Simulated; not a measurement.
# Hf_B in BP (F-43m), charge +1, part 2 of 2

One charge state (+1) of a substitutional impurity in BP (F-43m), run in a cell of 54 host atoms with 1 B taken out and 1 Hf put in.

Plane-wave PAW DFT, r2SCAN; relaxation and single points of a defect supercell at fixed charge in a uniform background.

So far: Starting point; Relaxing the atoms, r2SCAN.

**3. Single point on the relaxed structure**

Level of this step: plane-wave PAW DFT, r2SCAN; single point of a charged defect supercell on the structure relaxed with r2SCAN; PAW set soft_1.

This run also reports how far each state near the gap is spread.

qp1.point/input.yaml

```yaml
crystal:
  checkpoint: "../qp1.relax.run"
  host: checkpoint
total_charge: 1
basis:
  ecutwfc: 500
  xc_grid: 2
hamiltonian:
  xc: r2scan
  pseudopotentials: { kind: paw, paw: { folder: soft_1 } }
kpoints:
  mp_grid: { grid: [2, 2, 2], shift: [0.5, 0.5, 0.5] }
scf:
  occupations: { method: fixed }
  max_iter: 60
output:
  forces: true
  eigenvalues: true
  charged_corrections:
    epsilon: 9.31
    static_epsilon: 9.42
    defect_position: [0.666667, 0.333333, 0.666667]
  eigenstates: { localisation: true }
  populations: true
  band_densities: [{ bands: [v1, v1] }, { bands: [c1, c1] }]
  write_density: true
  write_potential: true
  volumetric_format: npy
  elf: true
checkpoint:
  read: "../qp1.relax.run"
  write: "../qp1.point.run"
  compress: false
  write_wavefunctions: false
  write_every: 100000
```

The run is started by

```bash
$ dft run input.yaml --threads 4 --pin off --max-ram 7536MiB --backend cpu --events-out ev --progress --plain --runs-dir out
```

Numbers of over 12 decimals in the logs are rounded to 6 here.

Output:

```text
[...]
crystal.checkpoint: the structure is that of <dir>, a `relax` run, at its step 8: its result, under r2scan at a charge of 1 e; 54 atoms read, 0 with a starting moment; crystal.structure_sha256 for this input is
[...]
Crystal: 54 atoms, lattice volume = 630.129 Å³
Basis set: ecut = 500 eV, 16049 PW (Γ), exchange–correlation on 144×144×144 points (8 copies of the dense FFT grid, shifted against one another)
Bands: 173, of which v1, the nominal top of the filled ones, is band 119 counted from 1 (118 counted from 0)
Symmetry: 1 space group operations
[...]
k-points: 4 of 8 (time reversal used)
[...]
Stability of the state it starts from, as read at its close in the unpolarized treatment: not read negative (Ritz values of 1 − χ₀K, real part plus size of imaginary part, from 0.96 to 2.0, by its mixing steps under no symmetry)
[...]
SCF iter   1: F=—  HF=-40332.802464 eV  |F-HF|=—  |Δ(HF+E_count)|=         —  Δρ=2.71e-6  dr2=2.22e-8  dr2_τ=1.54e-9  ethr=2.96e-11  ⟨swp⟩=3.0  Hψ=1620  notcnv=0
[...]
SCF iter   2: F=-40332.802464 eV  HF=-40332.802464 eV  |F-HF|=5.74e-9  |Δ(HF+E_count)|=   1.25e-8  Δρ=1.72e-6  dr2=9.02e-9  dr2_τ=5.00e-10  ethr=9.34e-12  ⟨swp⟩=9.8  Hψ=3881  notcnv=0
SCF 1 converged in 2 iterations: F = -40332.802464 eV  dr2 = 9.02e-9
[...]
SCF converged after 2 iterations
Free energy (F): -40332.802464 eV
[...]
Internal energy: -40332.802464 eV  (E = F + TS)
E sigma→0 (E₀):  -40332.802464 eV
Fermi energy:    9.551405 eV
[...]
--- Forces (eV/Å), atoms counted from 1 ---
  atom   1  B      0.00148837    -0.00677379     0.00099726
  atom   2  P     -0.00246335    -0.00307300     0.00379201
  [... 6 atoms left out ...]
  atom   9  B      0.00306678     0.00411886    -0.00200347
  [... 12 atoms left out ...]
  atom  22  P     -0.00535021    -0.00462782    -0.00195584
  [... 1 atom left out ...]
  atom  24  P      0.00151081     0.00529582    -0.00324353
  atom  25  B     -0.00246904    -0.00196593     0.00135957
  [... 2 atoms left out ...]
  atom  28  P      0.00091522    -0.00516528     0.00559656
  [... 6 atoms left out ...]
  atom  35  B     -0.00171980     0.00151764    -0.00159320
  [... 4 atoms left out ...]
  atom  40  P     -0.00793957     0.00202929     0.00410153
  [... 6 atoms left out ...]
  atom  47  Hf     0.00933941     0.00134210    -0.00335122
  [... 3 atoms left out ...]
  atom  51  B      0.00308054     0.00091168    -0.00105827
  [... 1 atom left out ...]
  atom  53  B     -0.00096239    -0.00256515    -0.00044937
  [... 1 atom left out ...]
  max |Σ_I F_I| component: 1.76e-3 eV/Å
--- Charged-cell corrections in eV (Makov–Payne, q = +1.000 e, ε = 9.310 of the electrons, 9.420 with the ions) ---
[...]
E_corr1          = +0.260537  (monopole, q²α_M/2εL)
  F Makov-Payne    = n/a  (the rows are of the electrons' constant alone; dft place-levels tells what screens the charge)
[...]
--- Band table (eV) ---
[...]
[... further k-points left out ...]
--- Löwdin populations: 54 sites ---
  site symbol       q [e]
     0      B      3.6289
     1      P      4.2440
  [... 6 atoms left out ...]
     8      B      3.6429
  [... 12 atoms left out ...]
    21      P      4.5366
  [... 1 atom left out ...]
    23      P      4.5414
    24      B      3.6431
  [... 2 atoms left out ...]
    27      P      4.5412
  [... 6 atoms left out ...]
    34      B      3.6432
  [... 4 atoms left out ...]
    39      P      4.5410
  [... 6 atoms left out ...]
    46     Hf     25.2516
  [... 3 atoms left out ...]
    50      B      3.6428
  [... 1 atom left out ...]
    52      B      3.6480
  [... 1 atom left out ...]
  spilling = 0.007681 (of n_electrons = 238.000000)
--- Band densities, each state counted as filled ---
  window                                       electrons  max residual (eV)  cut levels
  bands: [v1, v1]                               2.000000             2.6e-9           0
  bands: [c1, c1]                               2.000000             2.4e-4           0
```

The job ended after 53 s (4 threads of Arm Neoverse N1, shared host; peak memory 2.8 GiB; 3.4 min of CPU time).

From eigenstates.tsv, first k-point; energies on the run's zero. The participation number counts the atoms that a state is spread over, of 54; bands count from 0.

| spin | band | energy (eV) | occupation | participation | largest share on | share |
| --- | --- | --- | --- | --- | --- | --- |
| both | 113 | 8.416 | 2.00 | 35.0 | P22 | 0.08 |
| both | 114 | 8.849 | 2.00 | 29.9 | Hf47 | 0.09 |
| both | 115 | 8.857 | 2.00 | 29.8 | P40 | 0.09 |
| both | 116 | 9.121 | 2.00 | 17.9 | P22 | 0.15 |
| both | 117 | 9.548 | 2.00 | 44.3 | Hf47 | 0.07 |
| both | 118 | 9.551 | 2.00 | 43.9 | Hf47 | 0.07 |
| both | 119 | 11.053 | 0.00 | 6.8 | Hf47 | 0.36 |
| both | 120 | 11.056 | 0.00 | 6.8 | Hf47 | 0.36 |
| both | 121 | 11.612 | 0.00 | 37.5 | P22 | 0.08 |
| both | 122 | 11.855 | 0.00 | 43.0 | Hf47 | 0.07 |
| both | 123 | 11.857 | 0.00 | 42.9 | Hf47 | 0.07 |

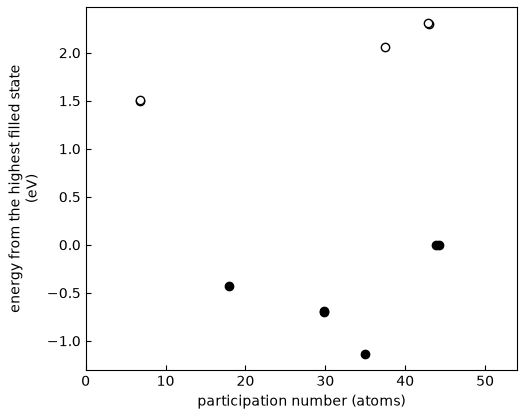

States next to the filling edge at the first k-point: energy against spread. Filled marks are occupied, open marks empty.

Under r2SCAN at the first k-point of a 2×2×2 shifted mesh, the highest filled state is spread over 44 of 54 atoms, and the lowest empty one, 1.50 eV above it, is spread over 7 of 54 atoms.

Valence electrons by atom (Löwdin), nearest atoms first, with the excess over far atoms of the same element, which can also hold differences between inequivalent host sites (the log counts sites from 0):

| atom | distance from the centre (Å) | electrons | excess |
| --- | --- | --- | --- |
| Hf47 | 0.09 | 25.252 | - |
| P28 | 2.31 | 4.541 | 0.277 |
| P24 | 2.31 | 4.541 | 0.277 |
| P40 | 2.32 | 4.541 | 0.277 |
| P22 | 2.41 | 4.537 | 0.272 |
| B51 | 3.25 | 3.643 | 0.015 |
| B35 | 3.25 | 3.643 | 0.015 |
| B53 | 3.26 | 3.648 | 0.020 |

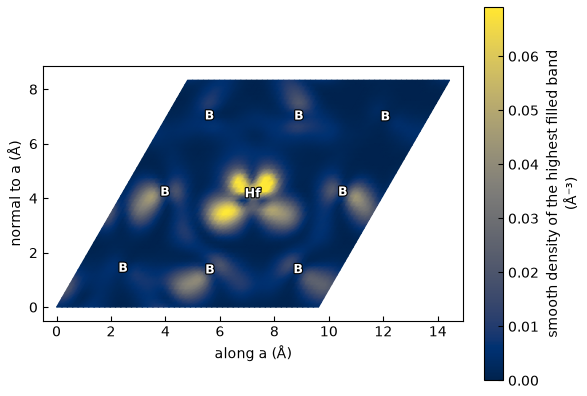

Smooth density of the highest filled band in the ac plane at fractional y = 0.333, through the centre, with atoms of B and Hf within 0.45 Å of it.

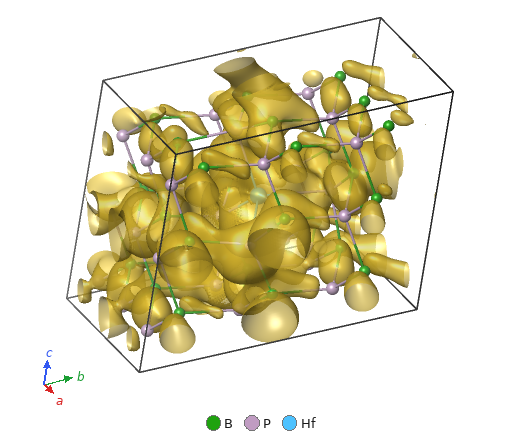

Surface of smooth density of the highest filled band = 0.0041 Å⁻³, which holds about 70 % of the integral of its size.

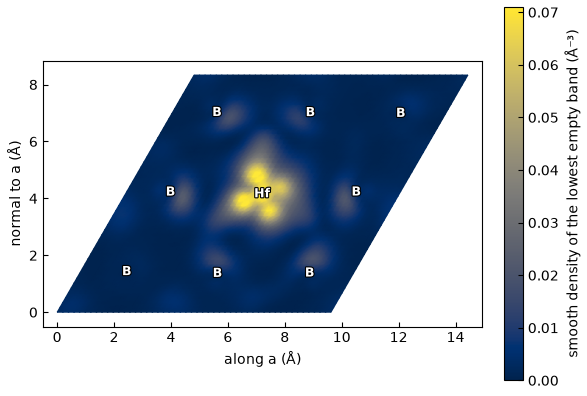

Smooth density of the lowest empty band in the ac plane at fractional y = 0.333, through the centre, with atoms of B and Hf within 0.45 Å of it.

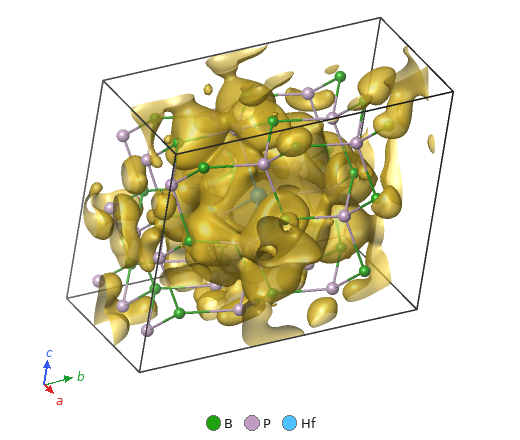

Surface of smooth density of the lowest empty band = 0.003 Å⁻³, which holds about 70 % of the integral of its size.

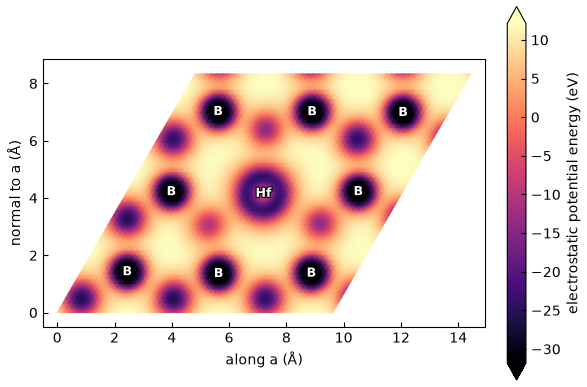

Electrostatic potential energy in the ac plane at fractional y = 0.333, through the centre, with atoms of B and Hf within 0.45 Å of it. With pseudopotentials it is smooth inside the atoms' cores, unlike the true potential.

From the caveats of place-levels on the r2SCAN run of this state at a 2×2×2 shifted mesh, each cut to its opening words:

- charge +1: it parts from the run at its places by a charge that spreads by about 1.5 Å along one vector (1.4 Å or more is wide), by its potential at epsilon 9.31, taken [...]

**4. What came out**

* charge: +1
* total moment: none, the run has no spin polarisation
* energy gained in the first finished relaxation of this state as set up: 11.41 eV, from the randomly displaced start
* largest displacement from the ideal sites: 0.45 Å
* neighbours of Hf47: P 2.33, P 2.34, P 2.35, P 2.35, B 3.20, B 3.20, B 3.20, B 3.25, B 3.25, B 3.25 Å
* move of Hf47 off its site: 0.09 Å
* highest filled state at the first k-point: spread over 44 of 54 atoms
* lowest empty state at the first k-point: 1.50 eV above it, spread over 7 of 54 atoms

**Reading.** At charge +1 the cell relaxes by 11.41 eV from its start (a figure that depends in part on that start) in its first finished relaxation; after the last one (r2SCAN) atoms stand up to 0.45 Å from the ideal sites; at the first k-point the highest filled state is spread over 44 of 54 atoms and the lowest empty one lies 1.50 eV above it. place-levels (r2SCAN) holds charge +1 at 0 μB, and puts (+1/0) at 0.98 eV above the valence top, with a gap of 1.41 eV. The energy fell by 11.409 eV from the randomly displaced start; against the sites as typed, P22 ends farthest off, by 0.45 Å, once the mean shift is taken out. Against a neutral run at the same places, place-levels reads the difference in charge as wide (1.46 Å where it is widest against the cell, wide from 1.36 Å); the carrier so read can be that of either run. Keep in mind: r2SCAN makes the gap too small and tends to spread out bound carriers; spin–orbit coupling, which can matter with heavy atoms, is left out.

[Logs are printed without paths, hosts, clocks, repeated set-up lines and the standing remarks that a program may print on its own settings, such as how far it seeks lower states.]

[Hosts, paths, dates, database ids (printed as entryN), source tags and the programs' standing remarks are cut or masked in the printed files.]

[A defect's name tells the site on which it was built; relaxed atoms can leave that site.]

[For some hosts the program warned that the k-mesh of the response run may be too coarse for force constants and the static dielectric constant; such warnings are not shown here.]
